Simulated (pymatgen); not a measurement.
# SrCo₂As₂: X-ray powder diffraction

SrCo₂As₂ is tetragonal, space group I4/mmm (No. 139). This is a computed pattern, not a measured one: kinematic X-ray intensities for Cu Kα radiation (1.5418 Å) from 5° to 80°, with the atoms at rest and neutral spherical atoms. Only the 25 strongest lines are included.

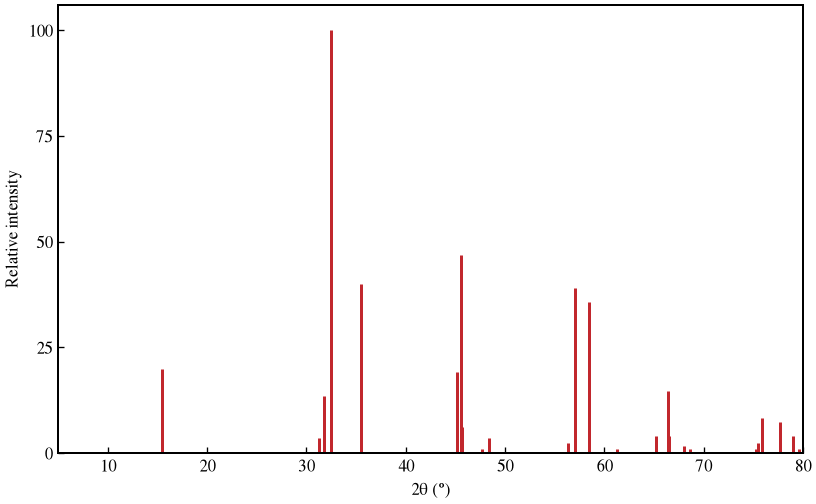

**Where would the line at 58.43° stand with Mo Kα radiation (0.71073 Å)?** The spacing stays at 1.579 Å, so sin θ = 0.71073 / (2 × 1.579) = 0.2249 and 2θ = 26.0°.

**What d belongs to the highest line, at 2θ = 32.50°?** d = λ / (2 sin θ) = 1.5418 / (2 × sin 16.250°) = 2.755 Å; the planes are (103).

**(200) stands at 45.57° and (002) at 15.48°. What are a and c of this tetragonal cell?** (200) gives a = d√(h² + k²) = 1.991 × 2.000 = 3.98 Å; (002) gives c = 2d = 2 × 5.724 = 11.45 Å.

Run time: 1.4 s on 1 thread of Arm Neoverse V1, shared host (pymatgen, X-ray powder pattern, SrCo2As2).
